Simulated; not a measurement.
# NaVSe₂: which moments are parallel?

NaVSe₂ in the trigonal space group R3̄m. Collinear spins, PBEsol+U. Arrows show the moments; their direction in space is only a way to draw them. Other atoms are drawn small. Thin lines mark a cell that repeats in the calculation.

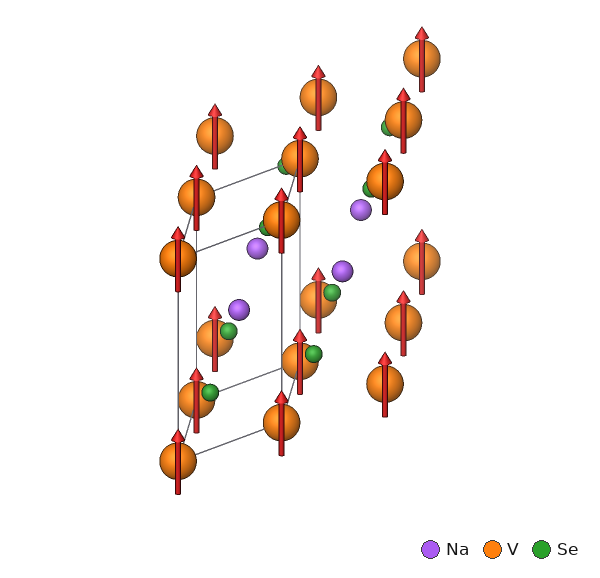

The V atoms carry 1.92 μB each, as the program attributes them to the atoms. The cell that ran holds one such atom, so the moments of all V atoms are parallel by construction. One run doesn't tell whether another order has a lower energy.

Measured cost: 6.7 min on 2 threads of Arm Neoverse V2, shared host (SCF, PBEsol+U, spin-polarised, NaVSe2, 4 atoms, k-mesh 10×10×10, cutoff 420 eV).
